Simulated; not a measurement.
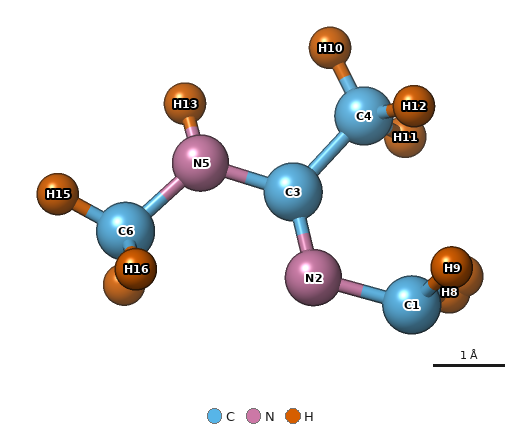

Figure 1. The input geometry (ball-and-stick view, seen at a tilt; atoms are numbered from 1 in the order of the input).

## Single-point calculation of C$_{4}$H$_{10}$N$_{2}$

C$_{4}$H$_{10}$N$_{2}$, computed with RKS r2SCAN0/def2-mTZVP.

Some settings of this run were made unusual or wrong on purpose. The geometry comes from this level: PBE0-D4/def2-TZVP.

The input:
```yaml
crystal:
  periodic: [false, false, false]
  atoms:
    - {symbol: C, position_ang: [0.100812, -1.976749, 0.883345]}
    - {symbol: N, position_ang: [-0.471698, -0.687478, 0.599838]}
    - {symbol: C, position_ang: [0.193856, 0.124513, -0.122121]}
    - {symbol: C, position_ang: [1.530758, -0.159187, -0.746661]}
    - {symbol: N, position_ang: [-0.296080, 1.382192, -0.343352]}
    - {symbol: C, position_ang: [-1.627261, 1.726560, 0.080808]}
    - {symbol: H, position_ang: [0.635900, -2.553853, -0.022461]}
    - {symbol: H, position_ang: [0.335900, -2.553853, -0.022461]}
    - {symbol: H, position_ang: [1.026948, -1.910073, 1.471994]}
    - {symbol: H, position_ang: [1.913168, 0.691291, -1.312142]}
    - {symbol: H, position_ang: [1.462882, -1.021225, -1.414499]}
    - {symbol: H, position_ang: [2.260950, -0.409450, 0.026587]}
    - {symbol: H, position_ang: [0.081577, 1.878515, -1.129779]}
    - {symbol: H, position_ang: [-2.391768, 1.105579, -0.400016]}
    - {symbol: H, position_ang: [-1.812616, 2.775972, -0.150599]}
    - {symbol: H, position_ang: [-1.720564, 1.575927, 1.156935]}
basis:
  gaussian: {orbitals: def2-mTZVP}
hamiltonian: {xc: {name: r2SCAN0}, pseudopotentials: {relativity: none}}
```

Run on 4 threads of AMD EPYC, 15 GiB of memory available, shared host.

Command:
```bash
dft run in.yaml --threads 4 --pin off --events-out ev --progress --plain --max-ram 11315MiB
```

The program's output:
```
Functional definition: r2SCAN0
  name "r2SCAN0"
  cite "Bursch, Neugebauer, Ehlert & Grimme, J. Chem. Phys. 156, 134105 (2022) doi:10.1063/5.0086040"
  cite "Furness, Kaplan, Ning, Perdew & Sun, J. Phys. Chem. Lett. 11, 8208 (2020) doi:10.1021/acs.jpclett.0c02405"
  cite "Furness, Kaplan, Ning, Perdew & Sun, J. Phys. Chem. Lett. 11, 9248 (2020) doi:10.1021/acs.jpclett.0c03077"
  parent r2scan
  parameter a = 0.25
  parameter k0 = 0.174
  parameter k1 = 0.065
  parameter a1 = 4.9479
  exchange = (1 - a)*r2scan_x(k0 = k0, k1 = k1, a1 = a1) + a*exact_x
  correlation = r2scan_c
1452 factors; their error is unknown
mean field evaluation 1: about -7258.2007 eV, gradient 6.6e1 eV
mean field evaluation 2: about -7256.7546 eV, gradient 7.0e1 eV
mean field evaluation 4: about -7267.7422 eV, gradient 4.3e0 eV
mean field evaluation 8: about -7267.7858 eV, gradient 4.0e-1 eV
mean field evaluation 16: about -7267.7375 eV, gradient 5.5e-4 eV
mean field -7267.73754793 eV, -267.0844286371 hartree, gradient 1.9e-5 eV, S^2 0.000000; 0 other end points of the search recorded, 0 dependent functions left out
reference -7267.73755870 eV, -267.0844290327 hartree; 24, 24 occupied and 120, 120 virtual orbitals, 1452 factors
Total energy: -7267.73755870 eV, -267.0844290327 hartree
```

What the run reported:

```json
{"quantity": "outcome", "value": "converged"}
{"quantity": "total energy", "value": "−7267.7376 eV"}
{"quantity": "SCF solution under orbital rotations", "value": "stable"}
{"quantity": "wall time", "value": "0.95 s (CPU time 3.2 s)"}
{"quantity": "peak memory", "value": "0.33 GiB"}
```

What went wrong:

A setting was made wrong on purpose: two atoms are placed far too close. The run converged all the same; its numbers are those of the faulty input and shouldn't be used.
